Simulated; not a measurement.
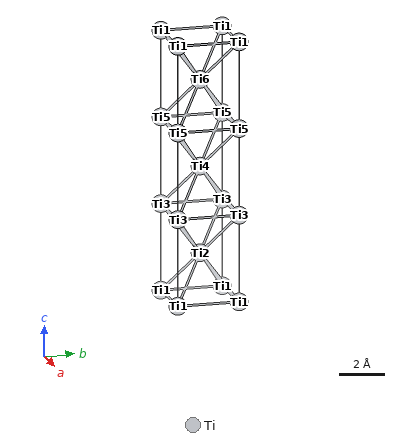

The structure as given in the input (ball-and-stick view of the cell of the calculation, seen slightly off an axis; atoms are numbered from 1 in the order of the input). An atom can appear more than once, as a periodic image.

Single-point calculation, with input and output: Ti

- system: Ti (Fm-3m, 6 atoms in the cell)
- method: DFT LDA, scalar-relativistic, plane waves, PAW, PAW set soft_1, no spin polarisation

The structure derives from an entry of the Crystallography Open Database. Figures and captions count atoms from 1; the log counts them from 0 in places.

### The input
```yaml
crystal:
  lattice:
    - [-2.0005340469, -2.0005340469, 0.0]
    - [2.0005340469, -2.0005340469, 0.0]
    - [0.0, 0.0, 12.0032042811]
  atoms:
    - { symbol: Ti, position: [0.0, 0.0, 0.0] }
    - { symbol: Ti, position: [0.5, 0.5, 0.1666666667] }
    - { symbol: Ti, position: [0.0, 0.0, 0.3333333333] }
    - { symbol: Ti, position: [0.5, 0.5, 0.5] }
    - { symbol: Ti, position: [0.0, 0.0, 0.6666666667] }
    - { symbol: Ti, position: [0.5, 0.5, 0.8333333333] }
basis:
  ecutwfc: 520.0
kpoints:
  mp_grid: { grid: [15, 15, 4] }
hamiltonian:
  xc: lda
  pseudopotentials: { kind: paw, paw: { folder: soft_1 } }
scf:
  occupations: { method: gaussian, width: 0.15 }
output:
  forces: true
  stress: true
  eigenvalues: true
  write_density: true
  write_potential: true
  elf: true
  volumetric_format: npy
```

Run as:
```bash
dft run input.yaml --threads 2 --pin off --max-ram 4096MiB --backend cpu --events-out ev --progress --plain --runs-dir out
```

### Output
```
Warning: [file] the record states the generating functional pbe (its physics header spells it `PBE`), which answers neither for hamiltonian.xc's functional nor for the lda family's — results may be inconsistent (PPs are generated against a specific XC)
Engine: dft, aarch64-unknown-linux-gnu
Pseudopotentials: kind: paw
Pseudopotential: Ti, paw, valence charge 12, recommended cutoff 420 eV (normal), [file]
Functional definition: SPW92
  exchange = slater_x
  correlation = pw_c
Crystal: 6 atoms, lattice volume = 96.077 Å³
Basis set: ecut = 520 eV, 2589 PW (Γ)
Bands: 44, of which v1, the nominal top of the filled ones, is band 36 counted from 1 (35 counted from 0)
Symmetry: 96 space group operations
Space group: Fm-3m (ITA 225), of the structure as read, at distance tolerance 4.6e-5 Å
k-points: 108 of 900
Non-local potential: Ti, projectors of the file, l = 0: 3, l = 1: 2, l = 2: 3, l = 3: 1
PAW form: soft (Blöchl's): semilocal exchange-correlation on the pseudo side does not see the compensation charge
PAW frozen core: Ti, regenerated for the run's functional, and the local potential with it (the file was generated under x = pbe(κ = 0.804, μ = 0.2195149727645171), c = pbe(β = 0.06672455060314922))
PAW one-centre angular grid: Ti, 590 points (default); XC on 64 Gauss nodes
Initial density: superposition of atomic densities (chi_scale 0.1, normalization cell)
Initial wavefunctions: pseudopotential atomic-orbital guess
Functional: x = slater, c = lda
SCF iter   1: F=—  HF=-14702.694479 eV  |F-HF|=—  |Δ(HF+E_count)|=         —  Δρ=5.76e-2  dr2=3.11e0  ethr=3.10e-3  ⟨swp⟩=5.0  Hψ=15456  notcnv=0
preconditioner: auto → Kerker (q_TF=auto, 2.600 Å⁻¹)  [metal: Δε(μ)=0.009 eV  Ē_g=2.770 eV  σ=0.150 eV  W_gap=0.03  n_scr=28 (ndim 8)  ℏωp=18.6 eV  f_vac=0.000  D(μ)=8.55/eV (n_scr^D=102)]
SCF iter   2: F=—  HF=-14701.816982 eV  |F-HF|=—  |Δ(HF+E_count)|=   8.77e-1  Δρ=2.61e-2  dr2=6.79e-1  ethr=3.10e-3  ⟨swp⟩=2.2  Hψ=7569  notcnv=0  defer=85
SCF iter   3: F=—  HF=-14701.601872 eV  |F-HF|=—  |Δ(HF+E_count)|=   2.15e-1  Δρ=4.20e-3  dr2=9.65e-3  ethr=9.44e-4  ⟨swp⟩=2.8  Hψ=8215  notcnv=0  defer=85
SCF iter   4: F=—  HF=-14701.603169 eV  |F-HF|=—  |Δ(HF+E_count)|=   1.30e-3  Δρ=5.94e-4  dr2=2.32e-4  ethr=1.34e-5  ⟨swp⟩=2.0  Hψ=6629  notcnv=0  defer=85
SCF iter   5: F=—  HF=-14701.603154 eV  |F-HF|=—  |Δ(HF+E_count)|=   1.43e-5  Δρ=1.32e-4  dr2=1.05e-5  ethr=3.22e-7  ⟨swp⟩=2.9  Hψ=8436  notcnv=0  defer=85
SCF iter   6: F=—  HF=-14701.603118 eV  |F-HF|=—  |Δ(HF+E_count)|=   3.62e-5  Δρ=3.38e-5  dr2=9.93e-7  ethr=1.46e-8  ⟨swp⟩=2.0  Hψ=8635  notcnv=0  defer=85
SCF iter   7: F=-14701.603118 eV  HF=-14701.603118 eV  |F-HF|=1.56e-8  |Δ(HF+E_count)|=   2.71e-7  Δρ=5.39e-6  dr2=2.49e-8  ethr=1.39e-10  ⟨swp⟩=10.3  Hψ=29376  notcnv=0
SCF 1 converged in 7 iterations: F = -14701.603118 eV  dr2 = 2.49e-8
  greatest PAW one-centre occupation: 0.998 electrons in one spin orbital (limit 2), on the Ti atom at site 5 (counted from 0), in its partial waves of l = 0
```

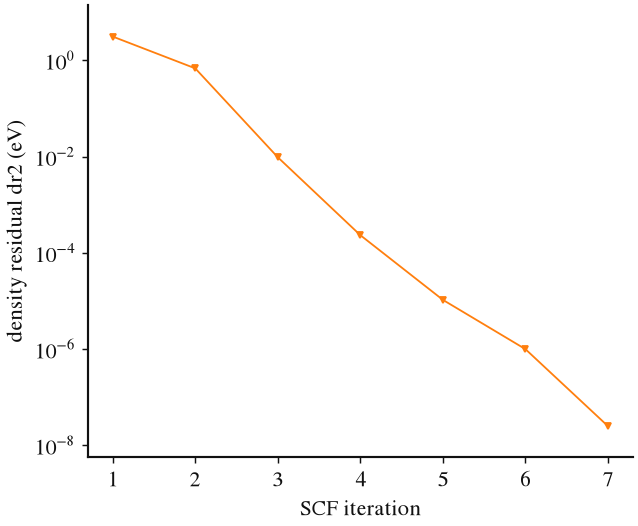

Convergence of the self-consistent field: density residual dr2 against the SCF iteration. The residual falls at every step.

```
SCF converged after 7 iterations
Free energy (F): -14701.603118 eV
Harris-Foulkes:  -14701.603118 eV  (|F-HF|=1.56e-8)
Internal energy: -14701.493512 eV  (E = F + TS)
E sigma→0 (E₀):  -14701.548315 eV
Entropy (-TS):   -0.109606 eV (-18.268 meV/atom)
Fermi energy:    14.183590 eV
--- Per-component energies (eV) ---
  E_band       = -854.882486
  E_kinetic    = 1699.304337
  E_local      = -4995.208874  (includes V_loc(G=0)·N_el)
  E_nonlocal   = 391.647683
  E_hartree    = 1988.906244
  E_xc         = -693.836464
  E_vxc        = -874.260733  (∫ρ·V_xc dr)
  E_paw        = -5965.963444  (= ΣΔE_a)
  E_vpaw       = -1054.189737  (= ΣTr[D̂ρ^β])
  E_aug_tail   = -0.000169  (compensation charges beyond the density's cutoff)
  E_ewald      = -7128.298528
  E_core_change = 1.955704  (= ΣΔE_core)
  E_smearing   = -0.109606  (= −TS)
  E_closure    = -0.000000  (closes the sum)
  Σ components = -14701.603118   (vs F -14701.603118, Δ=0.00e0)
--- Forces (eV/Å), atoms counted from 1 ---
  atom   1  Ti     0.00000000     0.00000000    -0.00000000
  atom   2  Ti     0.00000000     0.00000000     0.00000000
  atom   3  Ti     0.00000000     0.00000000     0.00000000
  atom   4  Ti     0.00000000     0.00000000     0.00000000
  atom   5  Ti     0.00000000     0.00000000    -0.00000000
  atom   6  Ti     0.00000000     0.00000000    -0.00000000
  max |Σ_I F_I| component: 2.44e-27 eV/Å
--- Stress (GPa, compression-positive) ---
        0.115757       0.000000      -0.000000
        0.000000       0.115757      -0.000000
       -0.000000      -0.000000       0.132834
  P = ⅓ Tr σ = 0.1214 GPa (1.214 kbar)
--- Band table (eV; the first three rows and the last of 108) ---
  k-point 0: bands = ["-41.7903", "-41.7313", "-41.7313", "-41.6125", "-41.6125", "-41.5526", "-18.6833", "-18.4902", "-18.4902", "-18.1612", "-18.1612", "-18.0842", "-18.0842", "-18.0842", "-18.0842", "-18.0742", "-18.0742", "-17.9283", "-17.9283", "-17.9283", "-17.9283", "-17.8496", "-17.8494", "-17.8494", "8.0121", "9.2212", "9.2212", "11.2502", "11.2502", "11.2997", "12.2149", "12.8052", "12.8052", "14.2052", "14.2052", "15.0727", "15.0727", "15.0727", "15.5621", "15.5621", "15.6656", "15.6656", "15.6656", "15.6656"]
  k-point 1: bands = ["-41.7863", "-41.7558", "-41.7028", "-41.6413", "-41.5877", "-41.5567", "-18.6705", "-18.5713", "-18.3936", "-18.1784", "-18.1559", "-18.1559", "-18.1162", "-18.1162", "-18.0469", "-18.0469", "-17.9826", "-17.9662", "-17.9662", "-17.8957", "-17.8957", "-17.8653", "-17.8548", "-17.8548", "8.0932", "8.7164", "9.8066", "10.9224", "11.3195", "11.3696", "12.2533", "12.5536", "13.1124", "13.8337", "14.5467", "15.0085", "15.1104", "15.1104", "15.3432", "15.4090", "15.4090", "15.6775", "15.9879", "15.9879"]
  k-point 2: bands = ["-41.7745", "-41.7745", "-41.6721", "-41.6721", "-41.5687", "-41.5687", "-18.6325", "-18.6325", "-18.2874", "-18.2874", "-18.1406", "-18.1406", "-18.1406", "-18.1406", "-18.0066", "-18.0066", "-18.0066", "-18.0066", "-17.9110", "-17.9110", "-17.8706", "-17.8706", "-17.8706", "-17.8706", "8.3323", "8.3323", "10.4067", "10.4067", "11.3615", "11.3615", "12.3675", "12.3675", "13.4615", "13.4615", "14.8251", "14.8251", "15.2230", "15.2230", "15.2230", "15.2230", "15.4153", "15.4153", "16.3677", "16.3677"]
  k-point 107: bands = ["-41.5549", "-41.5549", "-41.5532", "-41.5532", "-41.5526", "-41.5526", "-18.6439", "-18.6439", "-18.6431", "-18.6431", "-18.4342", "-18.4342", "-18.4221", "-18.4221", "-18.2148", "-18.2148", "-18.1938", "-18.1938", "-18.1659", "-18.1659", "-18.1609", "-18.1609", "-18.1529", "-18.1529", "11.5482", "11.5482", "11.5693", "11.5693", "12.4160", "12.4160", "12.4174", "12.4174", "12.4926", "12.4926", "13.7326", "13.7326", "13.7757", "13.7757", "16.1900", "16.1900", "16.1928", "16.1928", "16.4670", "16.4670"]
```

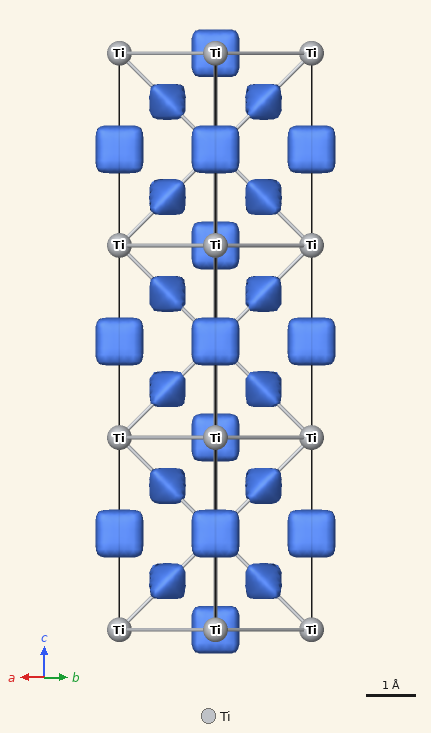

Isosurface of the electron localisation function at 0.5 (blue), seen along [110]. Core shells and regions of very low density are left out. Sticks mark near contacts. The outline is the calculation cell. Along the contacts the grid gives the following. Ti–Ti (2.83 Å): the ELF is about 0.20 at the midpoint (no shared electron pair). Core electrons are frozen (PAW), so the fields are smoothed inside the atomic spheres.

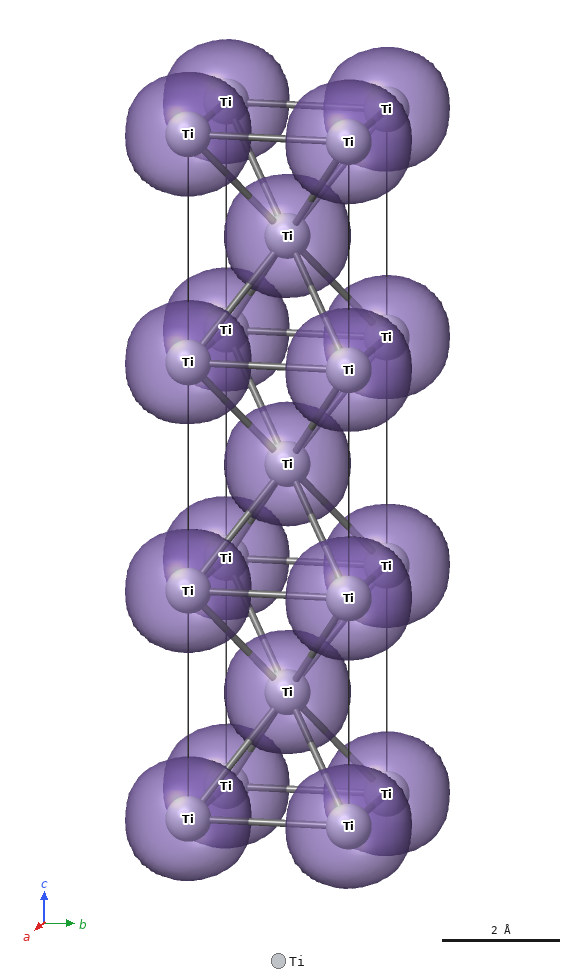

Isosurface of the valence charge density (pseudo) at 0.3 e/Å³ (purple), seen slightly off an axis. Sticks mark near contacts. The outline is the calculation cell. At this value the density breaks into separate islands; it holds about 80 % of the electrons treated as valence (semicore included). It is pinched off along the Ti–Ti (2.83 Å) contacts. On the grid the lowest density along these lines, outside the cores, is 0.21 e/Å³ (Ti–Ti, 2.83 Å).

### Key numbers

| quantity | value |
| --- | --- |
| outcome | converged |
| space group (tolerance 0.01 Å) | Fm-3m (225) |
| electrons treated | 72 |
| free energy | −14701.6031 eV |
| Fermi energy | 14.184 eV |
| gap on the k-point mesh | none (metallic) |
| pressure | 0.12 GPa |
| largest force (length of the vector) | under 0.001 eV/Å |
| hardware | 2 threads of Arm Neoverse V1, 24 GiB of memory available, shared host |
| wall time | 26 s (CPU time 52 s) |
| peak memory | 0.65 GiB |

### Notes

Warnings of the run: the PAW datasets were made with another functional.
